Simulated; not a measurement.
**Single-point calculation, with input and output: SrMg**

SrMg (C2/m, 4 atoms in the cell), computed with DFT PBEsol, scalar-relativistic, plane waves, PAW, no spin polarisation.

The structure derives from a Materials Project entry. Figures and captions count atoms from 1; the log counts them from 0 in places.

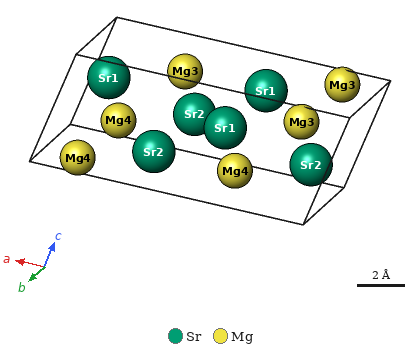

*The structure as given in the input (spheres-only view of the cell 2 times as large as that of the calculation, set on its symmetry axes, seen at an oblique angle; atoms are numbered from 1 in the order of the input).*

The input:
```yaml
crystal:
  lattice:
    - [0.0, 3.90372064, 0.0]
    - [-2.2492655457, 0.0, 5.7120711662]
    - [6.6026289608, -1.95186032, 0.0]
  atoms:
    - { symbol: Sr, position: [0.39864601, 0.67075178, 0.79729202] }
    - { symbol: Sr, position: [0.60135399, 0.32924822, 0.20270798] }
    - { symbol: Mg, position: [0.15447087, 0.87218202, 0.30894174] }
    - { symbol: Mg, position: [0.84552913, 0.12781798, 0.69105826] }
basis:
  ecutwfc: 420
  fft_grid_basis: typed
kpoints:
  mp_grid: { grid: [10, 6, 10] }
hamiltonian:
  xc: pbesol
  pseudopotentials: { kind: paw }
scf:
  occupations: { method: gaussian, width: 0.05 }
output:
  forces: true
  stress: true
  eigenvalues: true
  bader: true
  write_density: true
  volumetric_format: npy
```

Hardware: 1 thread of Arm Neoverse N1, 98 GiB of memory available, shared host.

Launch command:
```bash
dft run input.yaml --threads 1 --pin off --max-ram 2560MiB --backend cpu --events-out ev --progress --plain --runs-dir out
```

Output:
```
Engine: dft, aarch64-unknown-linux-gnu
Pseudopotentials: kind: paw
Pseudopotential: Sr, paw, valence charge 10, recommended cutoff 420 eV (normal), Sr.paw
Pseudopotential: Mg, paw, valence charge 10, recommended cutoff 420 eV (normal), Mg.paw
Functional definition: PBEsol
  exchange = pbesol_x
  correlation = pbesol_c
Crystal: 4 atoms, lattice volume = 147.228 Å³
Basis set: ecut = 420 eV, 2911 PW (Γ), exchange–correlation on 54×90×96 points (8 copies of the dense FFT grid, shifted against one another)
Bands: 24, of which v1, the nominal top of the filled ones, is band 20 counted from 1 (19 counted from 0)
Symmetry: 4 space group operations
Space group: C2/m (ITA 12), of the structure as read, at distance tolerance 5.3e-5 Å
k-points: 172 of 600
Non-local potential: Sr, projectors of the file, l = 0: 3, l = 1: 2, l = 2: 2
Non-local potential: Mg, projectors of the file, l = 0: 3, l = 1: 2, l = 2: 1
PAW form: soft (Blöchl's): semilocal exchange-correlation on the pseudo side does not see the compensation charge
PAW frozen core: Sr, regenerated for the run's functional, and the local potential with it (the file was generated under x = pbe(κ = 0.804, μ = 0.2195149727645171), c = pbe(β = 0.06672455060314922))
PAW frozen core: Mg, regenerated for the run's functional, and the local potential with it (the file was generated under x = pbe(κ = 0.804, μ = 0.2195149727645171), c = pbe(β = 0.06672455060314922))
PAW one-centre angular grid: Sr, 110 points (default); XC on 64 Gauss nodes
PAW one-centre angular grid: Mg, 110 points (default); XC on 64 Gauss nodes
Initial density: superposition of atomic densities (neutral atoms: chi_scale 0, normalization atom), corrected by the library's trained network
Initial wavefunctions: pseudopotential atomic-orbital guess
Functional: x = pbesol(κ = 0.804, μ = 0.12345679012345678), c = pbesol(β = 0.046)
SCF iter   1: F=—  HF=-10808.631978 eV  |F-HF|=—  |Δ(HF+E_count)|=         —  Δρ=1.76e-3  dr2=7.64e-3  ethr=1.77e-3  ⟨swp⟩=8.2  Hψ=22911  notcnv=0
preconditioner: auto → Kerker (q_TF=auto, 2.196 Å⁻¹)  [metal: Δε(μ)=0.005 eV  Ē_g=2.834 eV  σ=0.050 eV  W_gap=0.05  n_scr=26 (ndim 8)  ℏωp=8.7 eV  f_vac=0.000  D(μ)=3.99/eV (n_scr^D=28)]
SCF iter   2: F=—  HF=-10808.631416 eV  |F-HF|=—  |Δ(HF+E_count)|=   5.62e-4  Δρ=9.65e-4  dr2=3.83e-3  ethr=1.91e-5  ⟨swp⟩=2.4  Hψ=7849  notcnv=0  defer=4
SCF iter   3: F=—  HF=-10808.630740 eV  |F-HF|=—  |Δ(HF+E_count)|=   6.77e-4  Δρ=2.75e-4  dr2=1.91e-4  ethr=9.59e-6  ⟨swp⟩=3.0  Hψ=7516  notcnv=0  defer=4
SCF iter   4: F=—  HF=-10808.630703 eV  |F-HF|=—  |Δ(HF+E_count)|=   3.71e-5  Δρ=1.08e-4  dr2=2.53e-5  ethr=4.77e-7  ⟨swp⟩=2.0  Hψ=6808  notcnv=0  defer=4
SCF iter   5: F=—  HF=-10808.630684 eV  |F-HF|=—  |Δ(HF+E_count)|=   1.88e-5  Δρ=2.91e-5  dr2=2.37e-6  ethr=6.31e-8  ⟨swp⟩=2.0  Hψ=7577  notcnv=0  defer=4
SCF iter   6: F=-10808.630683 eV  HF=-10808.630683 eV  |F-HF|=3.12e-8  |Δ(HF+E_count)|=   2.99e-7  Δρ=5.63e-6  dr2=7.04e-8  ethr=2.50e-10  ⟨swp⟩=6.3  Hψ=22846  notcnv=0
SCF 1 converged in 6 iterations: F = -10808.630683 eV  dr2 = 7.04e-8
  greatest PAW one-centre occupation: 1.000 electrons in one spin orbital (limit 2), on the Mg atom at site 3 (counted from 0), in its partial waves of l = 0
```

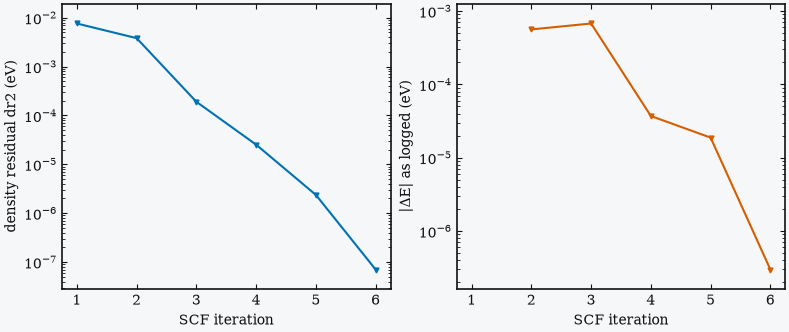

*Convergence of the self-consistent field: density residual dr2 and size of the energy change against the SCF iteration.*

The residual falls at every step.

```
SCF converged after 6 iterations
Free energy (F): -10808.630683 eV
Harris-Foulkes:  -10808.630683 eV  (|F-HF|=3.12e-8)
Internal energy: -10808.625795 eV  (E = F + TS)
E sigma→0 (E₀):  -10808.628239 eV
Entropy (-TS):   -0.004889 eV (-1.222 meV/atom)
Fermi energy:    5.377795 eV
--- Per-component energies (eV) ---
  E_band       = -974.120228
  E_kinetic    = 633.922032
  E_local      = -4955.852105  (includes V_loc(G=0)·N_el)
  E_nonlocal   = 601.039072
  E_hartree    = 1637.814671
  E_xc         = -395.397092
  E_vxc        = -390.433441  (∫ρ·V_xc dr)
  E_paw        = -5852.246302  (= ΣΔE_a)
  E_vpaw       = -138.428897  (= ΣTr[D̂ρ^β])
  E_aug_tail   = -0.000006  (compensation charges beyond the density's cutoff)
  E_ewald      = -2478.292483
  E_core_change = 0.386419  (= ΣΔE_core)
  E_smearing   = -0.004889  (= −TS)
  E_closure    = 0.000000  (closes the sum)
  Σ components = -10808.630683   (vs F -10808.630683, Δ=0.00e0)
--- Forces (eV/Å), atoms counted from 1 ---
  atom   1  Sr    -0.03944959    -0.00000000     0.00367426
  atom   2  Sr     0.03944959     0.00000000    -0.00367426
  atom   3  Mg    -0.02613428     0.00000000    -0.03095315
  atom   4  Mg     0.02613428    -0.00000000     0.03095315
  max |Σ_I F_I| component: 0.00e0 eV/Å
--- Stress (GPa, compression-positive) ---
       -0.998168       0.000000      -0.033964
        0.000000      -0.264010       0.000000
       -0.033964       0.000000      -0.911809
  P = ⅓ Tr σ = -0.7247 GPa (-7.247 kbar)
--- Band table (eV; the first three rows and the last of 172) ---
  k-point 0: bands = ["-70.2899", "-70.2886", "-37.2359", "-37.2356", "-37.2330", "-37.2311", "-37.2285", "-37.2237", "-30.6796", "-30.6599", "-12.8020", "-12.7521", "-12.6429", "-12.6212", "-12.5763", "-12.5738", "0.4573", "3.5534", "4.5391", "5.0906", "5.7021", "5.7958", "5.9520", "7.3982"]
  k-point 1: bands = ["-70.2899", "-70.2886", "-37.2359", "-37.2356", "-37.2330", "-37.2311", "-37.2285", "-37.2237", "-30.6792", "-30.6604", "-12.7979", "-12.7536", "-12.6426", "-12.6243", "-12.5811", "-12.5690", "0.5012", "3.3322", "4.7160", "5.1389", "5.4585", "5.8402", "6.1416", "7.4002"]
  k-point 2: bands = ["-70.2899", "-70.2886", "-37.2359", "-37.2356", "-37.2330", "-37.2311", "-37.2285", "-37.2237", "-30.6780", "-30.6615", "-12.7861", "-12.7573", "-12.6470", "-12.6289", "-12.5863", "-12.5637", "0.6296", "2.9177", "4.8252", "5.1621", "5.4269", "5.9670", "6.3086", "7.4164"]
  k-point 171: bands = ["-70.2892", "-70.2892", "-37.2375", "-37.2375", "-37.2319", "-37.2319", "-37.2256", "-37.2256", "-30.6543", "-30.6540", "-12.8368", "-12.8349", "-12.7327", "-12.7319", "-12.6138", "-12.6121", "3.3173", "3.3563", "4.7257", "4.9747", "5.2536", "5.5673", "6.5391", "6.7146"]
--- Bader charges: 4 sites ---
  site symbol  charge [e]  shift [e]
     0     Sr      0.8829     0.0000
     1     Sr      0.8829     0.0000
     2     Mg     -0.8829     0.0000
     3     Mg     -0.8829     0.0000
  estimated error of the sums over rays = 4.2e-4 e
```

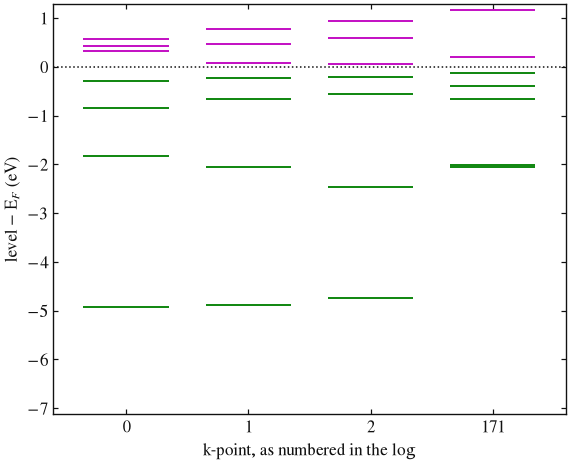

*Kohn–Sham levels near the Fermi level (dotted) at the few k-points that the log prints; levels within 0.02 eV of each other stand side by side.*

The system is metallic on the full mesh.

Results in brief:

| quantity | value |
| --- | --- |
| outcome | converged |
| space group (tolerance 0.01 Å) | C2/m (12) |
| electrons treated | 40 |
| free energy | −10808.6307 eV |
| Fermi energy | 5.378 eV |
| gap on the k-point mesh | none (metallic) |
| pressure | −0.72 GPa |
| largest force (length of the vector) | 0.041 eV/Å |
| wall time | 86 s |
| peak memory | 0.64 GiB |
